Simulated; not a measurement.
# The crystal structure of BI₃

BI₃, hexagonal, space group P6₃/m (No. 176); a = 7.040 Å and c = 7.215 Å. The picture shows the structure after relaxing cell and atoms with PBEsol.

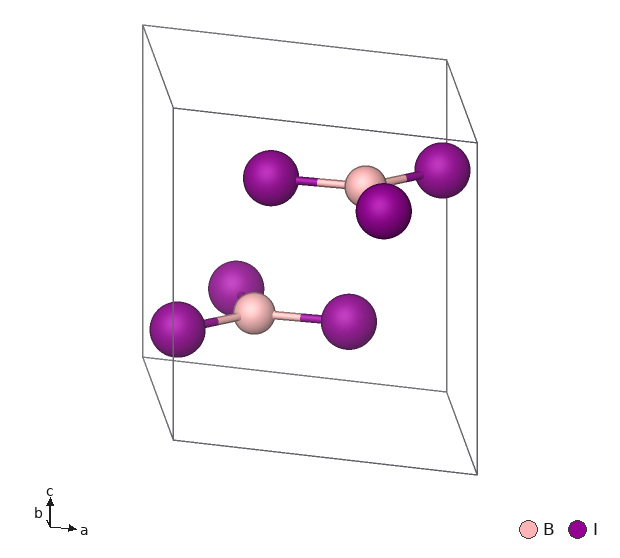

Thin lines mark the conventional cell.

**How many I atoms surround each B, and how are they arranged?** Three I, in a flat triangle, 2.12 Å away.

**And seen from I: to which atoms is it bound?** To one B.

**Which formula do these two numbers give?** Each B has 3 bonds to I and each I has 1 to B, so there are 3/1 = 3 I for each B: BI₃.

Whether BI₃ takes this structure at room conditions isn't tested here.

Measured cost: 40 s on 4 threads of Arm Neoverse V1, shared host (cell relaxation, PBEsol, BI3, 8 atoms, k-mesh 5×5×4, cutoff 420 eV).
